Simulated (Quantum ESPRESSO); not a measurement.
# The band structure of B₂O

B₂O (space group P3̄m1, No. 164), a = 2.879 Å and c = 7.052 Å. The bands below were taken from an LDA calculation by Quantum ESPRESSO (a plane-wave cutoff of 544 eV and 12 × 12 × 4 k-points). Dots are the computed points. Zero is the Fermi level.

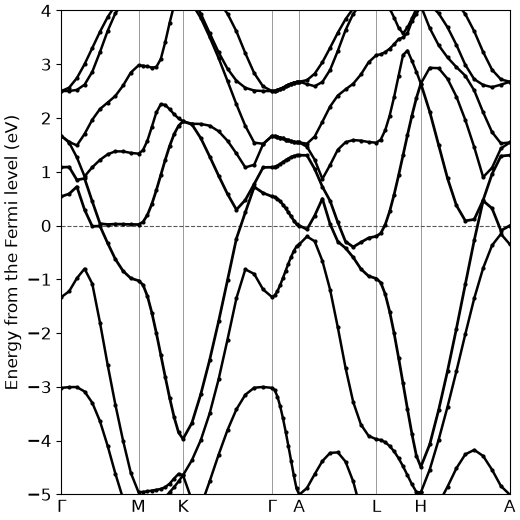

Two bands cross the Fermi level on these lines, so there is no gap. The lowest of them runs from −4.49 eV at H to 0.72 eV between Γ and M (about 20 % of the way from Γ). Another, higher up, runs from −0.40 eV between L and A (about 30 % of the way from L) to 2.64 eV at H.

Wall times in the study that this comes from, which may hold more runs than are used here (Quantum ESPRESSO's pw.x, LDA, B2O, 6 atoms, cutoff 544.2 eV), all on 4 MPI ranks of Arm Neoverse V1, shared host:

| run | k-mesh | wall time |
| --- | --- | --- |
| SCF | 12×12×4 | 14 s |
| bands at fixed density | – | 12 s |

Each time is that of one step. Some steps read the files of earlier runs, which need not all be listed here.

[This study's Quantum ESPRESSO runs used version 7.5.]
